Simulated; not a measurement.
# Si on the Cd site in CdS: how the atoms around it move

Si on the Cd site in CdS, a crystal with space group F4̄3m: charge state +1, in a supercell of 54 atoms whose total spin moment was set to 1 μB. The atoms were relaxed with r²SCAN.

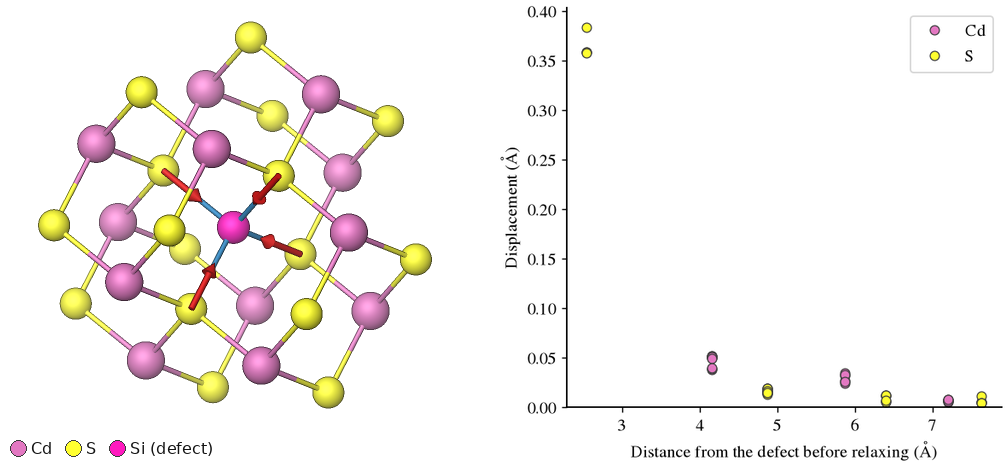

Left: the surroundings of the defect before relaxing, with arrows 4 times as long as the displacements. Right: how far each other atom moves.

The nearest neighbours of the Si atom are four S. Their distance from it shrinks from 2.55 to 2.18 Å on average. The largest displacement of another atom is 0.38 Å; beyond 6.2 Å, half the shortest distance between a defect and its periodic image, no atom moves by more than 0.02 Å.

The run (relaxation of atoms, r2SCAN, spin-polarised, Cd26SiS27, 54 atoms, charge +1, k-mesh 1×1×1, cutoff 500 eV) took 11 min on 4 threads of Arm Neoverse V2, shared host.
